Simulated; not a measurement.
# F₂H₄O₂Si₂: a short trajectory

What does F₂H₄O₂Si₂ do in its first 15 fs with a Nosé-Hoover thermostat, with the temperature set to 300 K?

Method: r2SCAN/6-31G* with D3(BJ) dispersion; program: unnamed code, Gaussian basis.

### Step 1. Structure used throughout

An earlier PBE0-D4 in a triple-zeta def2 set relaxation fixed the geometry.

SMILES `O[Si](F)(F)O[SiH3]`, 10 atoms, charge 0, spin multiplicity 1.

Atoms are counted from 1 here; the program's logs count them from 0.

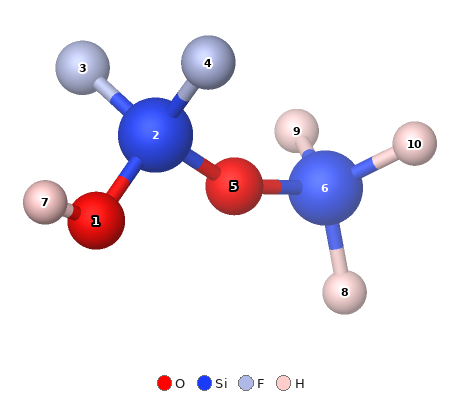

The structure; oxygen red, silicon blue, fluorine light blue, hydrogen pink; atoms are numbered from 1 in the order of the file.

### Step 2. Dynamics

Contents of in.yaml:

```yaml
crystal:
  periodic: [false, false, false]
  atoms:
    - {symbol: O, position_ang: [-1.909519, 0.651595, 1.316894]}
    - {symbol: Si, position_ang: [-0.326536, 0.579653, 1.025195]}
    - {symbol: F, position_ang: [0.304594, 2.027263, 0.956688]}
    - {symbol: F, position_ang: [0.435757, -0.150553, 2.201987]}
    - {symbol: O, position_ang: [-0.107487, -0.192003, -0.347882]}
    - {symbol: Si, position_ang: [0.784293, -0.865815, -1.548511]}
    - {symbol: H, position_ang: [-2.217290, 1.093271, 2.109017]}
    - {symbol: H, position_ang: [-0.151239, -1.364233, -2.582990]}
    - {symbol: H, position_ang: [1.687666, 0.157924, -2.128174]}
    - {symbol: H, position_ang: [1.582963, -1.988302, -0.999124]}
basis:
  gaussian: {orbitals: "6-31G*"}
hamiltonian: {xc: {name: r2SCAN}, dispersion: d3bj}
md: {timestep: 0.5 fs, n_steps: 30, ensemble: nvt_nose_hoover, temperature: 300, initial_velocities: maxwell_boltzmann, seed: 684}
```

The run is started by

```console
$ dft run in.yaml --threads 4 --pin off --events-out ev --progress --plain --max-ram 10444MiB
```

The program printed:

```text
Warning: the engine holds no damping parameters fitted to this dispersion correction and functional, so the run takes those fitted to r2scan beside the three-body term, which d3bj leaves out (hamiltonian.dispersion, under Limitations)
Functional definition: r2SCAN
  name "r2SCAN"
  cite "Furness, Kaplan, Ning, Perdew & Sun, J. Phys. Chem. Lett. 11, 8208 (2020) doi:10.1021/acs.jpclett.0c02405"
  cite "Furness, Kaplan, Ning, Perdew & Sun, J. Phys. Chem. Lett. 11, 9248 (2020) doi:10.1021/acs.jpclett.0c03077"
  parent r2scan
  parameter k0 = 0.174
  parameter k1 = 0.065
  parameter a1 = 4.9479
  exchange = r2scan_x(k0 = k0, k1 = k1, a1 = a1)
  correlation = r2scan_c
1114 factors; their error is unknown
mean field evaluation 1: about -25339.0248 eV, gradient 7.7e1 eV
mean field evaluation 2: about -25321.1796 eV, gradient 1.3e2 eV
mean field evaluation 4: about -25348.3802 eV, gradient 6.1e0 eV
mean field evaluation 8: about -25348.3533 eV, gradient 1.3e-1 eV
mean field evaluation 16: about -25348.3533 eV, gradient 2.1e-5 eV
mean field -25348.35328416 eV, -931.5348014618 hartree, gradient 2.1e-5 eV, S^2 0.000000; 0 other end points of the search recorded, 0 dependent functions left out
the calculation of the forces begins
reference -25348.35329644 eV, -931.5348019131 hartree; 33, 33 occupied and 73, 73 virtual orbitals, 1114 factors
md step     0: t =     0.00 fs  T =   300.0 K  F+E_penalty+E_count = -25348.40943674 eV  E_kin = 0.310224 eV  conserved = -25348.09921275 eV  (26 SCF iters)
these checks for a lower state are left out or cut short: starts, cluster_reference, orbital_swaps, neighbouring_geometries, increment
1114 factors; their error is unknown
mean field -25348.35288185 eV, -931.5347866772 hartree, gradient 4.0e-6 eV, S^2 0.000000; 0 other end points of the search recorded, 0 dependent functions left out
the calculation of the forces begins
reference -25348.35289412 eV, -931.5347871283 hartree; 33, 33 occupied and 73, 73 virtual orbitals, 1114 factors
md step     1: t =     0.50 fs  T =   299.7 K  F+E_penalty+E_count = -25348.40903725 eV  E_kin = 0.309943 eV  conserved = -25348.09909461 eV  (28 SCF iters)
these checks for a lower state are left out or cut short: starts, cluster_reference, orbital_swaps, neighbouring_geometries, increment
1114 factors; their error is unknown
mean field -25348.34948893 eV, -931.5346619896 hartree, gradient 4.0e-6 eV, S^2 0.000000; 0 other end points of the search recorded, 0 dependent functions left out
the calculation of the forces begins
reference -25348.34950120 eV, -931.5346624406 hartree; 33, 33 occupied and 73, 73 virtual orbitals, 1114 factors
md step     2: t =     1.00 fs  T =   296.6 K  F+E_penalty+E_count = -25348.40564501 eV  E_kin = 0.306665 eV  conserved = -25348.09898044 eV  (28 SCF iters)
[... from here on, the SCF cycles and remarks between the steps are left out ...]
md step     3: t =     1.50 fs  T =   292.1 K  F+E_penalty+E_count = -25348.40094475 eV  E_kin = 0.302014 eV  conserved = -25348.09893053 eV  (28 SCF iters)
md step     4: t =     2.00 fs  T =   287.0 K  F+E_penalty+E_count = -25348.39571939 eV  E_kin = 0.296764 eV  conserved = -25348.09895597 eV  (28 SCF iters)
md step     5: t =     2.50 fs  T =   281.1 K  F+E_penalty+E_count = -25348.38967312 eV  E_kin = 0.290659 eV  conserved = -25348.09901578 eV  (28 SCF iters)
md step     6: t =     3.00 fs  T =   273.6 K  F+E_penalty+E_count = -25348.38202007 eV  E_kin = 0.282972 eV  conserved = -25348.09905250 eV  (28 SCF iters)
md step     7: t =     3.50 fs  T =   264.3 K  F+E_penalty+E_count = -25348.37232915 eV  E_kin = 0.273305 eV  conserved = -25348.09903155 eV  (29 SCF iters)
md step     8: t =     4.00 fs  T =   253.5 K  F+E_penalty+E_count = -25348.36103534 eV  E_kin = 0.262090 eV  conserved = -25348.09895794 eV  (28 SCF iters)
md step     9: t =     4.50 fs  T =   242.3 K  F+E_penalty+E_count = -25348.34936901 eV  E_kin = 0.250523 eV  conserved = -25348.09886438 eV  (29 SCF iters)
md step    10: t =     5.00 fs  T =   232.2 K  F+E_penalty+E_count = -25348.33885585 eV  E_kin = 0.240093 eV  conserved = -25348.09879039 eV  (28 SCF iters)
md step    11: t =     5.50 fs  T =   224.3 K  F+E_penalty+E_count = -25348.33069932 eV  E_kin = 0.231972 eV  conserved = -25348.09876575 eV  (28 SCF iters)
md step    12: t =     6.00 fs  T =   219.1 K  F+E_penalty+E_count = -25348.32530851 eV  E_kin = 0.226559 eV  conserved = -25348.09880159 eV  (28 SCF iters)
md step    13: t =     6.50 fs  T =   215.9 K  F+E_penalty+E_count = -25348.32211427 eV  E_kin = 0.223293 eV  conserved = -25348.09888951 eV  (28 SCF iters)
md step    14: t =     7.00 fs  T =   213.5 K  F+E_penalty+E_count = -25348.31971069 eV  E_kin = 0.220796 eV  conserved = -25348.09900208 eV  (28 SCF iters)
md step    15: t =     7.50 fs  T =   210.2 K  F+E_penalty+E_count = -25348.31630137 eV  E_kin = 0.217313 eV  conserved = -25348.09909819 eV  (29 SCF iters)
md step    16: t =     8.00 fs  T =   204.4 K  F+E_penalty+E_count = -25348.31035830 eV  E_kin = 0.211359 eV  conserved = -25348.09913415 eV  (30 SCF iters)
md step    17: t =     8.50 fs  T =   195.7 K  F+E_penalty+E_count = -25348.30130710 eV  E_kin = 0.202387 eV  conserved = -25348.09908198 eV  (29 SCF iters)
md step    18: t =     9.00 fs  T =   184.9 K  F+E_penalty+E_count = -25348.28994959 eV  E_kin = 0.191192 eV  conserved = -25348.09894873 eV  (29 SCF iters)
md step    19: t =     9.50 fs  T =   173.8 K  F+E_penalty+E_count = -25348.27833156 eV  E_kin = 0.179769 eV  conserved = -25348.09878461 eV  (29 SCF iters)
md step    20: t =    10.00 fs  T =   164.9 K  F+E_penalty+E_count = -25348.26896916 eV  E_kin = 0.170563 eV  conserved = -25348.09866196 eV  (30 SCF iters)
md step    21: t =    10.50 fs  T =   160.0 K  F+E_penalty+E_count = -25348.26374974 eV  E_kin = 0.165407 eV  conserved = -25348.09863438 eV  (30 SCF iters)
md step    22: t =    11.00 fs  T =   159.3 K  F+E_penalty+E_count = -25348.26311845 eV  E_kin = 0.164744 eV  conserved = -25348.09870478 eV  (28 SCF iters)
md step    23: t =    11.50 fs  T =   162.1 K  F+E_penalty+E_count = -25348.26603275 eV  E_kin = 0.167579 eV  conserved = -25348.09882688 eV  (29 SCF iters)
md step    24: t =    12.00 fs  T =   166.5 K  F+E_penalty+E_count = -25348.27065342 eV  E_kin = 0.172135 eV  conserved = -25348.09893975 eV  (28 SCF iters)
md step    25: t =    12.50 fs  T =   170.9 K  F+E_penalty+E_count = -25348.27526911 eV  E_kin = 0.176740 eV  conserved = -25348.09900339 eV  (27 SCF iters)
md step    26: t =    13.00 fs  T =   174.5 K  F+E_penalty+E_count = -25348.27891909 eV  E_kin = 0.180441 eV  conserved = -25348.09901151 eV  (27 SCF iters)
md step    27: t =    13.50 fs  T =   177.1 K  F+E_penalty+E_count = -25348.28149961 eV  E_kin = 0.183112 eV  conserved = -25348.09898422 eV  (28 SCF iters)
md step    28: t =    14.00 fs  T =   179.1 K  F+E_penalty+E_count = -25348.28346230 eV  E_kin = 0.185176 eV  conserved = -25348.09895053 eV  (27 SCF iters)
md step    29: t =    14.50 fs  T =   181.0 K  F+E_penalty+E_count = -25348.28535421 eV  E_kin = 0.187155 eV  conserved = -25348.09893534 eV  (28 SCF iters)
these checks for a lower state are left out or cut short: starts, cluster_reference, orbital_swaps, neighbouring_geometries, increment
1114 factors; their error is unknown
mean field -25348.23133338 eV, -931.5303198534 hartree, gradient 5.8e-6 eV, S^2 0.000000; 0 other end points of the search recorded, 0 dependent functions left out
the calculation of the forces begins
reference -25348.23134569 eV, -931.5303203058 hartree; 33, 33 occupied and 73, 73 virtual orbitals, 1114 factors
1114 factors; their error is unknown
mean field evaluation 256: about -25348.3205 eV, gradient 2.2e-2 eV
mean field -25348.23133338 eV, -931.5303198534 hartree, gradient 5.8e-6 eV, S^2 0.000000; 1 other end points of the search recorded, 0 dependent functions left out
the calculation of the forces begins
reference -25348.23134569 eV, -931.5303203058 hartree; 33, 33 occupied and 73, 73 virtual orbitals, 1114 factors
md step    30: t =    15.00 fs  T =   183.0 K  F+E_penalty+E_count = -25348.28741110 eV  E_kin = 0.189272 eV  conserved = -25348.09895255 eV  (28 SCF iters)
Total energy: -25348.28742341 eV, -931.5323811241 hartree
Atom 0 at    -1.933247     0.607291     1.301874 Å, force     0.683346     0.457604     1.407689 eV/Å
Atom 1 at    -0.299862     0.629758     1.023946 Å, force    -0.818084    -0.716435    -0.205133 eV/Å
Atom 2 at     0.328189     2.111407     0.953087 Å, force    -0.233937    -0.841919     0.065774 eV/Å
Atom 3 at     0.430641    -0.202329     2.188523 Å, force     0.013556     0.616379    -0.139982 eV/Å
Atom 4 at    -0.176138    -0.218113    -0.348972 Å, force     0.551404     0.336909    -0.248341 eV/Å
Atom 5 at     0.789455    -0.879529    -1.532953 Å, force    -0.062053     0.092498     0.044524 eV/Å
Atom 6 at    -2.109362     0.665067     2.277315 Å, force    -0.048847    -0.013905    -1.076077 eV/Å
Atom 7 at    -0.071439    -1.302095    -2.664532 Å, force    -0.046068     0.091643     0.007757 eV/Å
Atom 8 at     1.804242     0.106058    -1.994512 Å, force    -0.052265     0.037685    -0.010211 eV/Å
Atom 9 at     1.509606    -2.076738    -1.040864 Å, force     0.012948    -0.060458     0.153999 eV/Å
Dipole moment:     0.019541    -0.042820     0.104049 e Å
```

Run time: 39 s. Hardware: 4 threads of INTEL XEON PLATINUM 8581C at 2.10GHz, shared host.

### Step 3. The trajectory

One row in 2; energies are counted from the first frame:

```csv
time (fs),T (K),potential (meV),conserved (meV),Si6–H9 (Å)
0.0,300,0.0,0.00,1.483
1.0,297,3.8,0.23,1.502
2.0,287,13.7,0.26,1.517
3.0,274,27.4,0.16,1.528
4.0,253,48.4,0.26,1.532
5.0,232,70.6,0.42,1.529
6.0,219,84.1,0.41,1.519
7.0,214,89.7,0.21,1.504
8.0,204,99.1,0.08,1.486
9.0,185,119.5,0.26,1.468
10.0,165,140.5,0.55,1.454
11.0,159,146.3,0.51,1.446
12.0,166,138.8,0.27,1.447
13.0,174,130.5,0.20,1.455
14.0,179,126.0,0.26,1.470
15.0,183,122.0,0.26,1.488
```

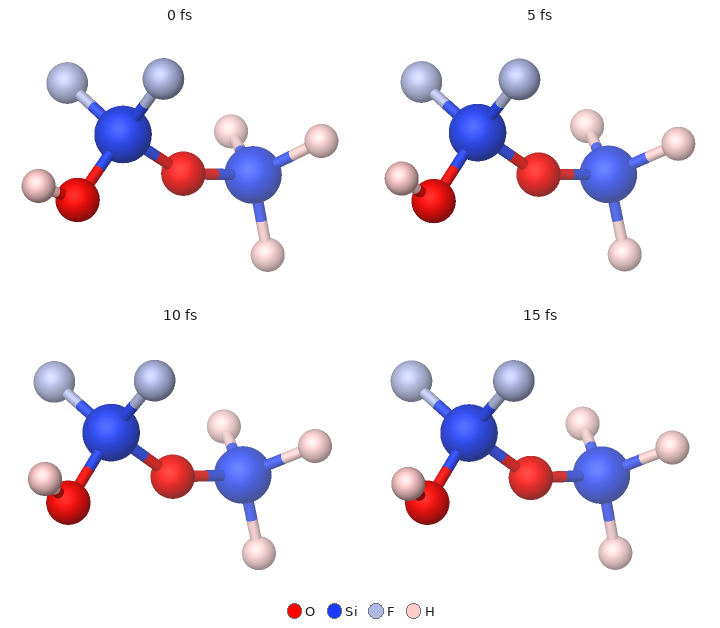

Four frames; sticks are those of the first frame.

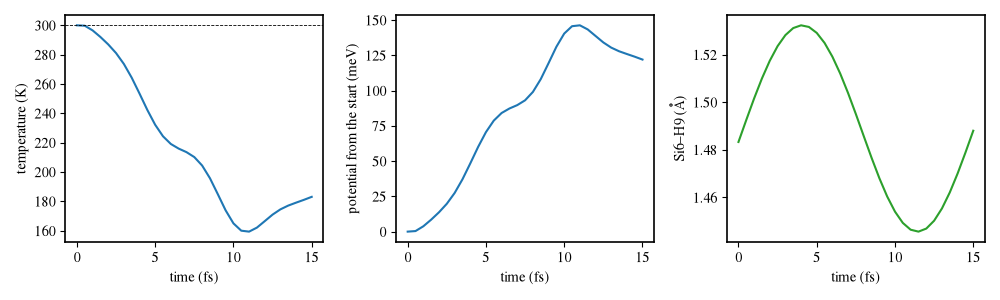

Temperature (the set value dashed), potential energy and the bond that swings most.

Positions (Å) and forces (eV/Å) at 15.0 fs:

```xyz
10

O    -1.933    0.607    1.302    0.683    0.458    1.408
Si   -0.300    0.630    1.024   -0.818   -0.716   -0.205
F     0.328    2.111    0.953   -0.234   -0.842    0.066
F     0.431   -0.202    2.189    0.014    0.616   -0.140
O    -0.176   -0.218   -0.349    0.551    0.337   -0.248
Si    0.789   -0.880   -1.533   -0.062    0.092    0.045
H    -2.109    0.665    2.277   -0.049   -0.014   -1.076
H    -0.071   -1.302   -2.665   -0.046    0.092    0.008
H     1.804    0.106   -1.995   -0.052    0.038   -0.010
H     1.510   -2.077   -1.041    0.013   -0.060    0.154
```

### Step 4. Summary of results

| quantity | value |
| --- | --- |
| length | 30 steps of 0.5 fs |
| temperature, first and last frame | 300, 183 K |
| temperature, second half | mean 178 K, from 159 to 210 K |
| swing of the potential | 146 meV |
| largest change of the conserved energy | 0.58 meV |
| range of Si6–H9 | 1.446 to 1.532 Å |

From 300 K at the start the temperature swings between 159 and 300 K: with 10 atoms it has no steady value yet; energy flows between kinetic and potential parts, and any thermostat adds or takes heat. The conserved energy moves by 0.58 meV, 0.4 % of the potential's swing, so the step is short enough for this stretch. Si6–H9 swings most, by 0.09 Å; no bond breaks. A run of 15 fs gives no averages.

Hardware used: 4 threads of Intel Xeon Platinum 8581C. The machine was shared with other jobs. The program was a development build.
